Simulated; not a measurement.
# The valence band of Na3Ca3InP4 as photoemission sees it, part 2 of 3

What would valence photoemission of Na3Ca3InP4 look like, and what sets its shape? Spin–orbit coupling is left out of the bands unless a step names it.

DFT, PBE, plane-wave PAW, default files, scalar-relativistic (the session's first sound run).

So far, gap on the path (eV): step 2 (the base run) 1.11.

## Step 3: With PBEsol

This step: DFT, PBEsol, plane-wave PAW, default files, scalar-relativistic.

The run is repeated with PBEsol on the same cell, to see how much the levels hang on the functional.

input.yaml reads:

```yaml
crystal:
  lattice:
    - [9.358, 0.0, 0.0]
    - [-4.679, 8.1042657286, 0.0]
    - [0.0, 0.0, 7.1477]
  atoms:
    - { symbol: In, position: [0.6666666667, 0.3333333333, 0.86022] }
    - { symbol: In, position: [0.3333333333, 0.6666666667, 0.36022] }
    - { symbol: Ca, position: [0.47302, 0.94604, 0.7375] }
    - { symbol: Ca, position: [0.94604, 0.47302, 0.2375] }
    - { symbol: Ca, position: [0.47302, 0.52698, 0.7375] }
    - { symbol: Ca, position: [0.52698, 0.05396, 0.2375] }
    - { symbol: Ca, position: [0.05396, 0.52698, 0.7375] }
    - { symbol: Ca, position: [0.52698, 0.47302, 0.2375] }
    - { symbol: P, position: [0.6666666667, 0.3333333333, 0.5] }
    - { symbol: P, position: [0.3333333333, 0.6666666667, 0.0] }
    - { symbol: P, position: [0.81532, 0.63064, 0.9745] }
    - { symbol: P, position: [0.63064, 0.81532, 0.4745] }
    - { symbol: P, position: [0.81532, 0.18468, 0.9745] }
    - { symbol: P, position: [0.18468, 0.36936, 0.4745] }
    - { symbol: P, position: [0.36936, 0.18468, 0.9745] }
    - { symbol: P, position: [0.18468, 0.81532, 0.4745] }
    - { symbol: Na, position: [0.8563, 0.7126, 0.5708] }
    - { symbol: Na, position: [0.7126, 0.8563, 0.0708] }
    - { symbol: Na, position: [0.8563, 0.1437, 0.5708] }
    - { symbol: Na, position: [0.1437, 0.2874, 0.0708] }
    - { symbol: Na, position: [0.2874, 0.1437, 0.5708] }
    - { symbol: Na, position: [0.1437, 0.8563, 0.0708] }
kpoints:
  mp_grid: { grid: [3, 3, 4] }
  band_path:
    path:
      - [[0.0, 0.0, 0.0], [0.5, 0.0, 0.0], [0.333333, 0.333333, 0.0], [0.0, 0.0, 0.0], [0.0, 0.0, 0.5], [0.5, 0.0, 0.5], [0.333333, 0.333333, 0.5], [0.0, 0.0, 0.5]]
      - [[0.5, 0.0, 0.5], [0.5, 0.0, 0.0]]
      - [[0.333333, 0.333333, 0.5], [0.333333, 0.333333, 0.0]]
    npoints: 6
scf:
  occupations: { method: fermi_dirac, width: 0.02 }
  n_extra_bands: 40
hamiltonian:
  xc: pbesol
  pseudopotentials: { kind: paw }
output:
  forces: true
  stress: true
  dos:
    projected:
      site_lists:
        In1: [0, 1]
        Ca3: [2, 3, 4, 5, 6, 7]
        P9: [8, 9]
        P11: [10, 11, 12, 13, 14, 15]
        Na17: [16, 17, 18, 19, 20, 21]
    de: 0.05
    e_range: [-36, 12]
    nscf_kmesh: { grid: [6, 6, 6] }
  fatbands: true
```

The run is started by

```
dft run input.yaml --threads 4 --pin off --max-ram 8192MiB --backend cpu --events-out ev --progress --plain --runs-dir out
```

Numbers of over 12 decimals in the logs are rounded to 6 here.

Log:

```text
[...]
Crystal: 22 atoms, lattice volume = 542.080 Å³
Basis set: ecut = 420 eV, 10607 PW (Γ), exchange–correlation on 128×128×96 points (8 copies of the dense FFT grid, shifted against one another)
Bands: 130, of which v1, the nominal top of the filled ones, is band 90 counted from 1 (89 counted from 0)
Symmetry: 12 space group operations
[...]
k-points: 9 of 36 (time reversal used)
[...]
SCF iter   1: F=—  HF=-36605.234197 eV  |F-HF|=—  |Δ(HF+E_count)|=         —  Δρ=3.73e-3  dr2=1.24e-1  ethr=1.77e-3  ⟨swp⟩=10.2  Hψ=6961  notcnv=0  defer=128
[...]
SCF iter   8: F=-36605.199146 eV  HF=-36605.199146 eV  |F-HF|=2.19e-8  |Δ(HF+E_count)|=   1.82e-7  Δρ=1.70e-6  dr2=3.09e-8  ethr=5.56e-11  ⟨swp⟩=15.1  Hψ=7755  notcnv=0
SCF 1 converged in 8 iterations: F = -36605.199146 eV  dr2 = 3.09e-8
[...]
NSCF: frozen V_eff on 57 k-points
[...]
SCF converged after 8 iterations
Free energy (F): -36605.199146 eV
[...]
Internal energy: -36605.199146 eV  (E = F + TS)
E sigma→0 (E₀):  -36605.199146 eV
Fermi energy:    6.035984 eV
[...]
--- Forces (eV/Å), atoms counted from 1 ---
  atom   1  In     0.00000000    -0.00000000     0.26079855
  atom   2  In    -0.00000000     0.00000000     0.26079855
  atom   3  Ca     0.00000000    -0.14638775    -0.02721548
  atom   4  Ca    -0.12677551    -0.07319388    -0.02721548
  atom   5  Ca    -0.12677551     0.07319388    -0.02721548
  atom   6  Ca     0.00000000     0.14638775    -0.02721548
  atom   7  Ca     0.12677551     0.07319388    -0.02721548
  atom   8  Ca     0.12677551    -0.07319388    -0.02721548
  atom   9  P      0.00000000     0.00000000    -0.32935941
  atom  10  P      0.00000000    -0.00000000    -0.32935941
  atom  11  P      0.00000000    -0.28848547     0.06672615
  atom  12  P     -0.24983575    -0.14424274     0.06672615
  atom  13  P     -0.24983575     0.14424274     0.06672615
  atom  14  P      0.00000000     0.28848547     0.06672615
  atom  15  P      0.24983575     0.14424274     0.06672615
  atom  16  P      0.24983575    -0.14424274     0.06672615
  atom  17  Na     0.00000000     0.18362637    -0.01665859
  atom  18  Na     0.15902510     0.09181318    -0.01665859
  atom  19  Na     0.15902510    -0.09181318    -0.01665859
  atom  20  Na     0.00000000    -0.18362637    -0.01665859
  atom  21  Na    -0.15902510    -0.09181318    -0.01665859
  atom  22  Na    -0.15902510     0.09181318    -0.01665859
  max |Σ_I F_I| component: 9.25e-6 eV/Å
--- Stress (GPa, compression-positive) ---
       -1.202182      -0.000000       0.000000
        0.000000      -1.202182       0.000000
        0.000000       0.000000      -1.399990
  P = ⅓ Tr σ = -1.2681 GPa (-12.681 kbar)
--- Band table (eV; the first three rows and the last of 9) ---
  k-point 0: bands = [... 86 lower, 4.6386, 5.2658, 5.2658, 5.5223, 6.5497, 7.0369, 7.0519, 7.0519, ... 36 higher]
  k-point 1: bands = [... 86 lower, 4.7146, 4.7641, 5.1672, 5.1672, 6.7988, 7.1532, 7.2577, 7.2577, ... 36 higher]
  k-point 2: bands = [... 86 lower, 4.9584, 4.9584, 4.9584, 4.9584, 7.0741, 7.0741, 7.3986, 7.3986, ... 36 higher]
  k-point 8: bands = [... 86 lower, 4.7839, 4.7839, 4.8723, 4.8723, 7.3077, 7.3077, 7.8234, 7.8234, ... 36 higher]
```

Elapsed: 3.8 min, on 4 threads of Arm Neoverse V2, shared host; peak memory 3 GiB.

Numbers from this step:

```
free energy                                    : -36605.1991 eV
Fermi energy                                   : 6.036 eV
pressure                                       : -1.268 GPa
gap on the k-mesh                              : 1.027 eV
share of occupied states in no projected shell : 0.0144 of the occupied states in the window
gap on the path                                : 1.027 eV
least direct gap on the path                   : 1.027 eV
```

Electronic bands along the path, in eV, zero at the valence-band maximum; v1 is the highest filled band, c1 the lowest empty one:

```tsv
point	v4	v3	v2	v1	c1	c2	c3	c4
Γ	-0.88	-0.26	-0.26	0.00	1.03	1.51	1.53	1.53
M	-0.69	-0.60	-0.34	-0.33	1.51	1.91	2.06	2.25
K	-0.79	-0.60	-0.46	-0.46	1.83	1.83	1.92	2.41
Γ	-0.88	-0.26	-0.26	0.00	1.03	1.51	1.53	1.53
A	-0.56	-0.56	-0.56	-0.56	1.55	1.55	1.88	1.88
L	-0.69	-0.69	-0.65	-0.65	1.71	1.71	2.17	2.17
H	-0.74	-0.74	-0.65	-0.65	1.78	1.78	2.30	2.30
A	-0.56	-0.56	-0.56	-0.56	1.55	1.55	1.88	1.88
jump to L	-0.69	-0.69	-0.65	-0.65	1.71	1.71	2.17	2.17
M	-0.69	-0.60	-0.34	-0.33	1.51	1.91	2.06	2.25
jump to H	-0.74	-0.74	-0.65	-0.65	1.78	1.78	2.30	2.30
K	-0.79	-0.60	-0.46	-0.46	1.83	1.83	1.92	2.41
```

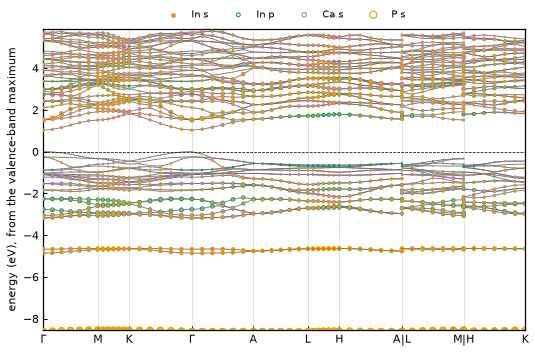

Electronic bands along the path; dots are coloured as in the legend, and their area grows with the weight.

The DOS has structure finer than the step of the table below, so its rows give means over 2 eV, whole bins alone (the curve runs from -24.9 to 4.99 eV). Peaks (eV: height): total -23.4: 360, -21.6: 185, -14.2: 120, -14.0: 80; P 3p -2.7: 11.4, -1.8: 16.4, -1.1: 32.1, -0.7: 24.8; P 3s -9.7: 11.8, -8.6: 43.0; In 5p -8.6: 7.60, -2.8: 3.03, -2.3: 2.66, 3.1: 2.67; Ca 4s -2.9: 2.01, 2.4: 1.78, 3.1: 2.43, 3.4: 2.03.

* holds the states left over by the projection beside any projected weight of its own, shared among the starred shells. Table of DOS by E, zero at the valence-band maximum; means over each step; 7 of 13 lines; values in states/eV/cell:

```tsv
E (eV)	total	P 3p	P 3s	In 5p	Ca 4s	Na 3s	In 5s
-22	18.0	0.0703	0.0112	0.0393	0.0124	0.0214	0.00517
-20	0	0	0	0	0	0	0
-18	0	0	0	0	0	0	0
-16	0	0	0	0	0	0	0
-14	10.00	0.0562	0.0789	0.00348	0.00379	0.00270	4.0e-5
-12	0	0	0	0	0	0	0
-10	2.01	0.0774	1.15	0.00367	0.227	0.123	0.410
-8	5.99	0.00715	4.61	0.790	0.176	0.254	0.0133
-6	0	0	0	0	0	0	0
-4	2.68	1.26	0.425	0.103	0.130	0.0970	0.612
-2	14.7	10.9	0.334	1.23	0.787	0.731	0.0225
0	6.61	5.91	0.0306	0.0536	0.0576	0.0651	0.00571
2	10.2	0.911	0.460	0.676	0.796	1.10	0.369
```

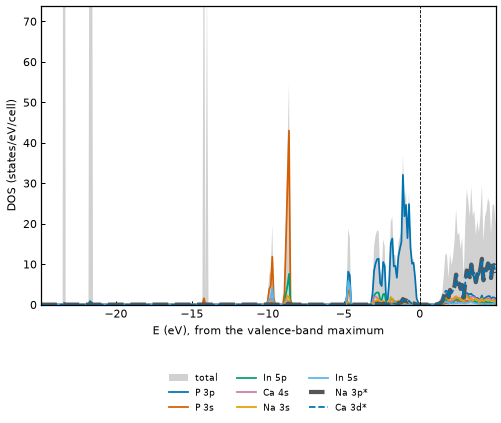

DOS, plotted against E. The peaks of deep states run off the scale.

Simulated valence spectra by photon energy, shown to 13 eV, since a deeper line would dwarf them at some energies; the 100 % can be that line's tail at the edge; this run's widths, added to any smearing of the DOS itself: Gaussian 0.1 eV, Lorentzian 0.05 eV. The intensity by binding energy, zero at the valence-band maximum; values in % of the maximum within 13 eV:

```tsv
binding energy (eV)	21.2 eV	40.8 eV	1486.7 eV	9251.7 eV
-1	0.239	0.106	0.0454	0.0178
0	1.84	0.707	0.256	0.0639
1	92.9	35.9	11.4	2.68
2	31.1	11.8	5.23	2.50
3	34.7	12.8	7.85	6.11
4	0.412	0.228	0.177	0.215
5	0.922	0.646	0.677	1.16
6	0.109	0.119	0.0981	0.0934
7	0.0890	0.161	0.139	0.119
8	0.275	0.632	0.610	0.585
9	2.40	5.39	5.39	5.43
10	2.21	5.42	6.01	8.16
11	0.0482	0.316	0.247	0.142
12	-	0.519	0.365	0.111
```

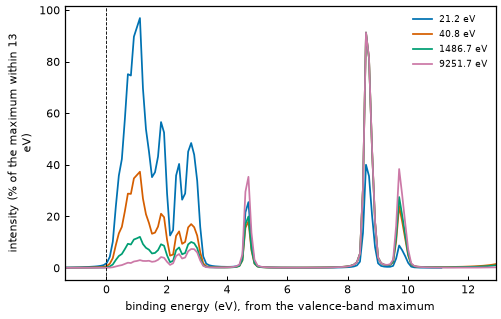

Intensity against binding energy.

Maxima picked by a test of local sharpness, so broad peaks and shoulders can be missing; peaks within 0.45 eV of a curve's cut are left out. Valence peaks, by row, the first 40 of 42 rows:

```tsv
photon energy (eV)	binding energy (eV)	height (% of the maximum within 13 eV)	main shell	its share (%)
21.2	9.735	9.189	P 3s	59.33
21.2	8.635	43.84	P 3s	50.24
21.2	4.685	29.55	P 3p	83.33
21.2	2.785	49.23	P 3p	70.49
21.2	2.385	43	P 3p	71.65
21.2	1.835	59.53	P 3p	80.07
21.2	1.085	100	P 3p	82.26
21.2	0.7346	75.52	P 3p	83.42
40.8	23.38	538.4	Na 2p	99.8
40.8	21.63	524.7	Ca 3p	99.7
40.8	14.18	1012	In 4d	99.68
40.8	14.03	727.8	In 4d	99.94
40.8	9.735	25.12	P 3s	85.77
40.8	8.635	100	P 3s	87.04
40.8	4.685	21.12	P 3s	44.88
40.8	2.785	17.2	P 3p	58.57
40.8	2.385	15.06	P 3p	59.39
40.8	1.835	22.15	P 3p	62.49
40.8	1.085	38.47	P 3p	62.09
40.8	0.7346	28.98	P 3p	63.14
1487	23.38	212.6	Na 2p	99.57
1487	21.63	530.3	Ca 3p	99.79
1487	14.18	685.4	In 4d	99.56
1487	14.03	492.3	In 4d	99.93
1487	9.735	28.72	P 3s	76.96
1487	8.635	100	P 3s	89.3
1487	4.685	23.18	In 5s	42.54
1487	2.785	10.12	P 3p	43.74
1487	2.385	8.412	P 3p	46.73
1487	1.835	9.673	P 3p	62.88
1487	1.085	12.32	P 3p	85.23
1487	0.6846	9.354	P 3p	85.34
9252	23.38	18.09	Na 2p	97.92
9252	21.63	103.8	Ca 3p	99.09
9252	14.18	145.1	In 4d	97.99
9252	14.03	102.8	In 4d	99.73
9252	9.735	40.03	P 3s	56.73
9252	8.635	100	P 3s	91.75
9252	4.685	40.83	In 5s	73.41
9252	2.835	7.363	In 5p	39.45
```

Spectra as before, but with a recipe of its own (widths, and in some runs the light), which changes peak heights and what is resolved: Gaussian 0.1 eV, Lorentzian 0.05 eV plus 0 times the binding energy, linear light, analyser at 10°, Fermi edge at 20 K; some photon energies differ too.

The two runs compared:

```tsv
quantity	this run	base run	difference
gap on the path (eV)	1.0274	1.1104	-0.0830
least direct gap on the path (eV)	1.0274	1.1104	-0.0830
gap on the k-mesh (eV)	1.0274	1.1104	-0.0830
```

One result that differs is the gap on the k-mesh, 1.03 eV against 1.11 eV.

At this level the gap is 1.03 eV on the path.

## Step 4: With r²SCAN

This step: DFT, r2SCAN, plane-wave PAW, default files, scalar-relativistic.

The run is repeated with r²SCAN on the same cell, to see how much the levels hang on the functional.

Changes to input.yaml since step 3:

```diff
@@ -40,3 +40,3 @@
 hamiltonian:
-  xc: pbesol
+  xc: r2scan
   pseudopotentials: { kind: paw }
```

Log:

```text
[...]
Crystal: 22 atoms, lattice volume = 542.080 Å³
Basis set: ecut = 500 eV, 13755 PW (Γ), exchange–correlation on 288×288×216 points (64 copies of the dense FFT grid, shifted against one another)
Bands: 130, of which v1, the nominal top of the filled ones, is band 90 counted from 1 (89 counted from 0)
Symmetry: 12 space group operations
[...]
k-points: 9 of 36 (time reversal used)
[...]
SCF iter   1: F=—  HF=-37178.461452 eV  |F-HF|=—  |Δ(HF+E_count)|=         —  Δρ=6.47e-3  dr2=2.19e-1  dr2_τ=6.41e-2  ethr=1.77e-3  ⟨swp⟩=10.1  Hψ=6717  notcnv=0  defer=131
[...]
SCF iter   8: F=-37178.795447 eV  HF=-37178.795447 eV  |F-HF|=3.16e-9  |Δ(HF+E_count)|=   6.88e-8  Δρ=1.44e-6  dr2=2.12e-8  dr2_τ=7.44e-10  ethr=5.56e-11  ⟨swp⟩=15.7  Hψ=7194  notcnv=0
SCF 1 converged in 8 iterations: F = -37178.795447 eV  dr2 = 2.12e-8
[...]
SCF converged after 8 iterations
Free energy (F): -37178.795447 eV
[...]
Internal energy: -37178.795447 eV  (E = F + TS)
E sigma→0 (E₀):  -37178.795447 eV
Fermi energy:    6.155716 eV
[...]
--- Forces (eV/Å), atoms counted from 1 ---
  atom   1  In     0.00000000    -0.00000000     0.24708435
  atom   2  In     0.00000000     0.00000000     0.24708435
  atom   3  Ca     0.00000000    -0.11887868    -0.01837232
  atom   4  Ca    -0.10295195    -0.05943934    -0.01837232
  atom   5  Ca    -0.10295195     0.05943934    -0.01837232
  atom   6  Ca     0.00000000     0.11887868    -0.01837232
  atom   7  Ca     0.10295195     0.05943934    -0.01837232
  atom   8  Ca     0.10295195    -0.05943934    -0.01837232
  atom   9  P      0.00000000     0.00000000    -0.29509512
  atom  10  P      0.00000000    -0.00000000    -0.29509512
  atom  11  P      0.00000000    -0.23969601     0.03777894
  atom  12  P     -0.20758284    -0.11984801     0.03777894
  atom  13  P     -0.20758284     0.11984801     0.03777894
  atom  14  P     -0.00000000     0.23969601     0.03777894
  atom  15  P      0.20758284     0.11984801     0.03777894
  atom  16  P      0.20758284    -0.11984801     0.03777894
  atom  17  Na    -0.00000000     0.21451243    -0.00339537
  atom  18  Na     0.18577321     0.10725621    -0.00339537
  atom  19  Na     0.18577321    -0.10725621    -0.00339537
  atom  20  Na     0.00000000    -0.21451243    -0.00339537
  atom  21  Na    -0.18577321    -0.10725621    -0.00339537
  atom  22  Na    -0.18577321     0.10725621    -0.00339537
  max |Σ_I F_I| component: 4.60e-5 eV/Å
--- Stress (GPa, compression-positive) ---
       -0.441303       0.000000       0.000000
        0.000000      -0.441303       0.000000
        0.000000       0.000000      -0.391762
  P = ⅓ Tr σ = -0.4248 GPa (-4.248 kbar)
--- Band table (eV; the first three rows and the last of 9) ---
  k-point 0: bands = [... 86 lower, 4.5756, 5.1963, 5.1963, 5.4581, 6.8533, 7.4201, 7.4201, 7.6046, ... 36 higher]
  k-point 1: bands = [... 86 lower, 4.6455, 4.7635, 5.0985, 5.0985, 7.1111, 7.5095, 7.6280, 7.6280, ... 36 higher]
  k-point 2: bands = [... 86 lower, 4.8860, 4.8860, 4.8860, 4.8860, 7.4439, 7.4439, 7.7344, 7.7344, ... 36 higher]
  k-point 8: bands = [... 86 lower, 4.7365, 4.7365, 4.8028, 4.8028, 7.6302, 7.6302, 8.1812, 8.1812, ... 36 higher]
```

Wall time 5.9 min (4 threads); peak memory 4.4 GiB.

This step gave:

```
free energy                                    : -37178.7954 eV
Fermi energy                                   : 6.156 eV
pressure                                       : -0.4248 GPa
gap on the k-mesh                              : 1.395 eV
share of occupied states in no projected shell : 0.0135 of the occupied states in the window
gap on the path                                : 1.395 eV
least direct gap on the path                   : 1.395 eV
```

Electronic bands along the path, in eV, zero at the valence-band maximum; v1 is the highest filled band, c1 the lowest empty one:

```tsv
point	v4	v3	v2	v1	c1	c2	c3	c4
Γ	-0.88	-0.26	-0.26	0.00	1.40	1.96	1.96	2.15
M	-0.70	-0.60	-0.34	-0.34	1.92	2.31	2.48	2.68
K	-0.78	-0.60	-0.46	-0.46	2.24	2.24	2.35	2.83
Γ	-0.88	-0.26	-0.26	0.00	1.40	1.96	1.96	2.15
A	-0.57	-0.57	-0.57	-0.57	1.99	1.99	2.28	2.28
L	-0.69	-0.69	-0.65	-0.65	2.11	2.11	2.61	2.61
H	-0.72	-0.72	-0.66	-0.66	2.17	2.17	2.72	2.72
A	-0.57	-0.57	-0.57	-0.57	1.99	1.99	2.28	2.28
jump to L	-0.69	-0.69	-0.65	-0.65	2.11	2.11	2.61	2.61
M	-0.70	-0.60	-0.34	-0.34	1.92	2.31	2.48	2.68
jump to H	-0.72	-0.72	-0.66	-0.66	2.17	2.17	2.72	2.72
K	-0.78	-0.60	-0.46	-0.46	2.24	2.24	2.35	2.83
```

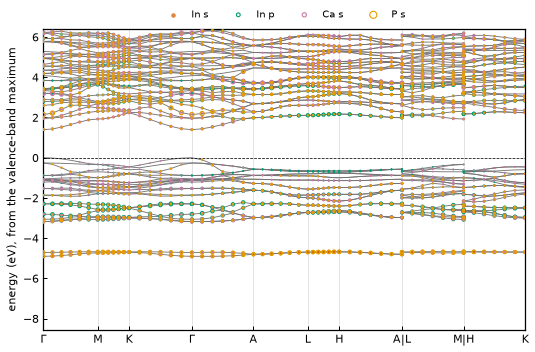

Electronic bands along the path; dots are coloured as in the legend, and their area grows with the weight.

Simulated valence spectra by photon energy, shown to 13 eV, since a deeper line would dwarf them at some energies; the 100 % can be that line's tail at the edge; this run's widths, added to any smearing of the DOS itself: Gaussian 0.1 eV, Lorentzian 0.2 eV plus 0.08 an eV of depth. The intensity by binding energy, zero at the valence-band maximum; values in % of the maximum within 13 eV:

```tsv
binding energy (eV)	21.2 eV	60 eV	1486.7 eV	5414.7 eV
0	9.88	11.7	6.23	2.53
2	44.5	44.8	27.7	15.6
4	4.43	8.40	8.72	8.37
6	1.38	6.99	7.26	5.83
8	2.40	15.6	22.0	19.7
10	4.55	31.9	49.7	49.9
12	-	38.6	30.2	14.5
```

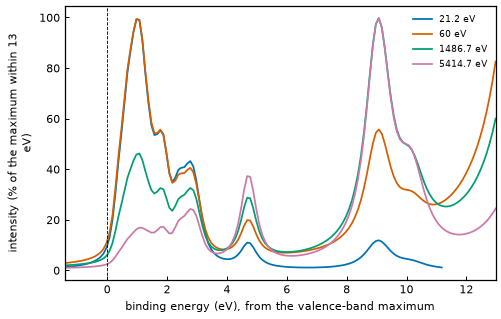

Intensity against binding energy.

Spectra as before, but with a recipe of its own (widths, and in some runs the light), which changes peak heights and what is resolved: Gaussian 0.1 eV, Lorentzian 0.2 eV plus 0.08 times the binding energy, linear light, analyser at 0°, Fermi edge at 300 K; some photon energies differ too.

The two runs compared:

```tsv
quantity	this run	base run	difference
gap on the path (eV)	1.3952	1.1104	0.285
least direct gap on the path (eV)	1.3952	1.1104	0.285
gap on the k-mesh (eV)	1.3952	1.1104	0.285
```

The two runs differ clearly in the gap on the k-mesh: 1.40 eV against 1.11 eV.

At this level the gap is 1.40 eV on the path.

(Continued in part 3 of 3.)

[Logs are printed without paths, hosts, clocks, repeated set-up lines and the standing remarks that a program may print on its own settings, such as how far it seeks lower states.]

[Hosts, paths, dates, database ids (printed as entryN), source tags and the programs' standing remarks are cut or masked in the printed files.]

[Maps of the electrostatic potential energy from the program leave out the sawtooth potential of an applied field or a dipole correction, so their vacuum need not be flat; work functions include it.]

[Peak lists hold at most the 14 tallest peaks of each spectrum; further lines can be left out.]
